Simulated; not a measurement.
# ZrSi (singlet): wave-function methods side by side, def2-TZVPP

Aim: climb from Hartree-Fock through coupled cluster for ZrSi (singlet) at one geometry and basis, and see what each rung misses.

The runs use an electronic-structure code, Gaussian basis; def2-TZVPP, core rule «outside noble gas», up to 9 orbitals frozen.

Plan: UHF; CCSD(T) on RHF; CCSDT(Q) on RHF.

3 further runs of the same task are left out: 1 for a known fault of the program, 1 that didn't finish, 1 set aside as unsound or not needed.

### 1 What is computed

The geometry is a PBE0/def2-TZVP stationary point (not a proven minimum). No spin-orbit coupling is included. Elements past krypton take def2 core potentials.

2 atoms, charge 0, spin multiplicity 1.

Atoms are counted from 1 here; the program's logs count them from 0.

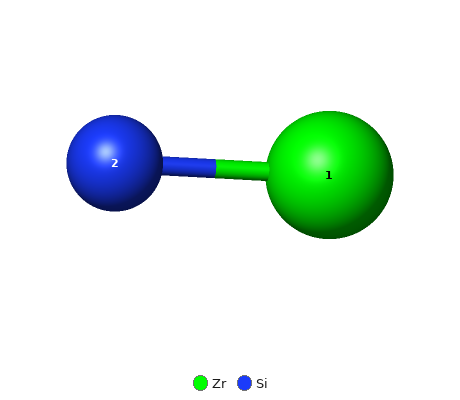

The geometry (zirconium green, silicon blue); atoms are numbered from 1 in the order of the file.

In the tables R marks a restricted determinant and U an unrestricted one; energies count from the table's Hartree-Fock row.

### 2 UHF

Contents of in.yaml:

```yaml
crystal:
  periodic: [false, false, false]
  atoms:
    - {symbol: Zr, position_ang: [0.000000, 0.000000, 0.000000]}
    - {symbol: Si, position_ang: [0.000000, 0.000000, 2.308942]}
basis:
  gaussian: {orbitals: def2-TZVPP}
magnetization: {spin_polarized: true, initial_magnetization: 0}
hamiltonian: {xc: hf}
output: {orbitals: {seedname: orbitals}}
```

Run with:

```
dft run in.yaml --threads 1 --pin off --events-out ev --progress --plain --max-ram 2393MiB
```

What it wrote, cut to the lines that bear on the results:

```text
Functional definition: HF
  name "HF"
  cite "Fock, Z. Phys. 61, 126 (1930) doi:10.1007/BF01340294"
  parent pbe
[...]
779 factors; their error is unknown
[...]
mean field -9124.62329617 eV, -335.3237212425 hartree, gradient 2.2e-6 eV, S^2 2.382236; 22 other end points of the search recorded, 0 dependent functions left out
reference -9124.62329617 eV, -335.3237212425 hartree; 13, 13 occupied and 85, 85 virtual orbitals, 779 factors
Total energy: -9124.62329617 eV, -335.3237212425 hartree
```

It took 2.3 min on 1 thread of Intel Xeon at 2.50GHz, shared host.

From the report: ⟨S²⟩ of the determinant 2.382 (pure singlet: 0.00). The determinant is far from a pure spin state, so its energy mixes those of several spin states (harmless only where they are near-degenerate, as at dissociation).

The unrestricted solution breaks the spin symmetry, so the restricted determinant is unstable here.

### 3 CCSD(T) on RHF

Contents of in.yaml:

```yaml
crystal:
  periodic: [false, false, false]
  atoms:
    - {symbol: Zr, position_ang: [0.000000, 0.000000, 0.000000]}
    - {symbol: Si, position_ang: [0.000000, 0.000000, 2.308942]}
basis:
  gaussian: {orbitals: def2-TZVPP}
magnetization: {spin_polarized: false}
correlation: {method: ccsd_t, electrons: outside_noble_gas}
```

Same command.

What it wrote, cut to the lines that bear on the results:

```text
Functional definition: HF
  name "HF"
  cite "Fock, Z. Phys. 61, 126 (1930) doi:10.1007/BF01340294"
  parent pbe
[...]
625 factors; integrals over basis functions are off by at most 8.6e-4 eV
[...]
mean field -9122.99768527 eV, -335.2639811436 hartree, gradient 2.1e-6 eV, S^2 0.000000; 20 other end points of the search recorded, 0 dependent functions left out; unrestricted orbitals would lower it
[...]
determinant -9122.99768527 eV, -335.2639811436 hartree, with singles and doubles -9129.52847637 eV, -335.5039832901 hartree
determinant -9122.46485584 eV, -335.2444000232 hartree, with singles and doubles -9128.35278589 eV, -335.4607774617 hartree
determinant -9121.52813383 eV, -335.2099761243 hartree, with singles and doubles -9128.00168376 eV, -335.4478746965 hartree
determinant -9120.88545085 eV, -335.1863579606 hartree, with singles and doubles -9126.62846887 eV, -335.3974099800 hartree
determinant -9120.34360967 eV, -335.1664456645 hartree, with singles and doubles -9126.33882538 eV, -335.3867657779 hartree
determinant -9119.53325817 eV, -335.1366657961 hartree, with singles and doubles -9125.22873721 eV, -335.3459707903 hartree
determinant -9117.82674373 eV, -335.0739525471 hartree, with singles and doubles -9123.35304792 eV, -335.2770404801 hartree
[...]
unrestricted determinant -9124.62352756 eV, -335.3237297457 hartree, S^2 2.3822
9 core orbitals not correlated: weight in the atoms' cores, before any rotation towards them, 0.998 or more for the frozen orbitals, at most 0.001 for the correlated occupied ones
reference -9122.99768527 eV, -335.2639811436 hartree; 4, 4 occupied and 85, 85 virtual orbitals, 625 factors
second order -6.58976866 eV of doubles, -0.00000000 eV of singles
cycle   1  -6.37402075 eV  change   -1.6e-1 eV  update   3.1e-2
[...]
cycle  13  -6.41694147 eV  change   -5.3e-6 eV  update   8.3e-6
perturbative correction -0.67436508 eV, -0.0247824596 hartree
Total energy: -9130.08899181 eV, -335.5245818526 hartree
```

Wall time 3.9 min (1 thread of Intel Xeon at 2.50GHz, shared host).

From the report: correlation -7.0913 eV; T1 0.044; largest double amplitude 0.17.

### 4 CCSDT(Q) on RHF

in.yaml: that of step 3 with these lines changed.

```diff
@@ -8,2 +8,2 @@
 magnetization: {spin_polarized: false}
-correlation: {method: ccsd_t, electrons: outside_noble_gas}
+correlation: {method: ccsdt_q, electrons: outside_noble_gas}
```

The command is unchanged.

What it wrote, cut to the lines that bear on the results:

```text
Functional definition: HF
  name "HF"
  cite "Fock, Z. Phys. 61, 126 (1930) doi:10.1007/BF01340294"
  parent pbe
[...]
1157 factors; integrals over basis functions are off by at most 1.6e-7 eV
[...]
mean field -9122.99768994 eV, -335.2639813152 hartree, gradient 2.4e-6 eV, S^2 0.000000; 18 other end points of the search recorded, 0 dependent functions left out; unrestricted orbitals would lower it
determinant -9122.99768994 eV, -335.2639813152 hartree, with singles and doubles -9129.52848551 eV, -335.5039836258 hartree
determinant -9122.46486182 eV, -335.2444002432 hartree, with singles and doubles -9128.35279860 eV, -335.4607779287 hartree
determinant -9121.52814144 eV, -335.2099764041 hartree, with singles and doubles -9128.00169400 eV, -335.4478750728 hartree
determinant -9120.88545628 eV, -335.1863581602 hartree, with singles and doubles -9126.62847955 eV, -335.3974103725 hartree
determinant -9120.34361503 eV, -335.1664458614 hartree, with singles and doubles -9126.33883663 eV, -335.3867661916 hartree
determinant -9119.53325611 eV, -335.1366657204 hartree, with singles and doubles -9125.22867713 eV, -335.3459685825 hartree
determinant -9117.82674484 eV, -335.0739525878 hartree, with singles and doubles -9123.35306298 eV, -335.2770410337 hartree
[...]
unrestricted determinant -9124.62353099 eV, -335.3237298718 hartree, S^2 2.3822
9 core orbitals not correlated: weight in the atoms' cores, before any rotation towards them, 0.998 or more for the frozen orbitals, at most 0.001 for the correlated occupied ones
reference -9122.99768994 eV, -335.2639813152 hartree; 4, 4 occupied and 85, 85 virtual orbitals, 1157 factors
second order -6.58977842 eV of doubles, -0.00000000 eV of singles
cycle   1  -5.81040234 eV  change    7.8e-1 eV  update   2.2e-1
[...]
cycle  29  -7.09914011 eV  change    9.5e-8 eV  update   4.6e-7
perturbative correction -0.13186327 eV, -0.0048458859 hartree
Total energy: -9130.22869331 eV, -335.5297157880 hartree
```

Wall time 7.8 min (1 thread of Intel Xeon at 2.50GHz, shared host); peak memory 0.85 GiB.

From the report: correlation -7.2310 eV; T1 0.038; largest double amplitude 0.24.

### 5 The ladder

No level here is safe as a reference; RCCSDT(Q) serves as a yardstick only. Rows without a time come out of other runs: HF, MP2 and CCSD of CCSD(T), CCSDT of CCSDT(Q).

Differences are taken before rounding.

```csv
method,energy from the lowest RHF (kJ/mol),from RCCSDT(Q) (kJ/mol),time
RHF,0.0,+697.7,
RMP2,-635.8,+61.9,
RCCSD,-619.1,+78.5,
RCCSD(T),-684.2,+13.5,3.9 min
RCCSDT,-685.0,+12.7,
RCCSDT(Q),-697.7,0,7.8 min
```

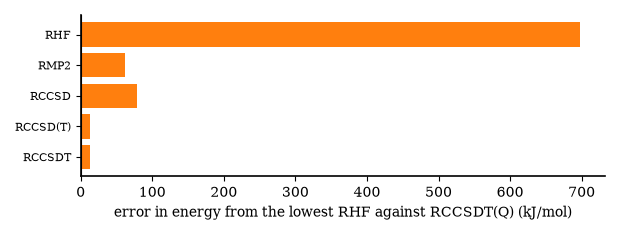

How far each level lands from RCCSDT(Q).

With the free atoms at the same levels and basis (separate runs), the atomisation energy is 2.595 eV at RCCSDT(Q), 2.512 eV at RCCSD(T), -0.855 eV at RHF.

### 6 Summary of results

```
                      quantity         value
RCCSDT(Q) below the RHF energy    -7.2310 eV
           RMP2 from RCCSDT(Q)  +61.9 kJ/mol
          RCCSD from RCCSDT(Q)  +78.5 kJ/mol
       RCCSD(T) from RCCSDT(Q)  +13.5 kJ/mol
                 T1 diagnostic         0.044
```

What this shows: RCCSD(T) lands +13.5 kJ/mol from the yardstick (1.9 % of the correlation energy). Warnings: restricted reference is unstable; spin contamination; large T1 diagnostic.
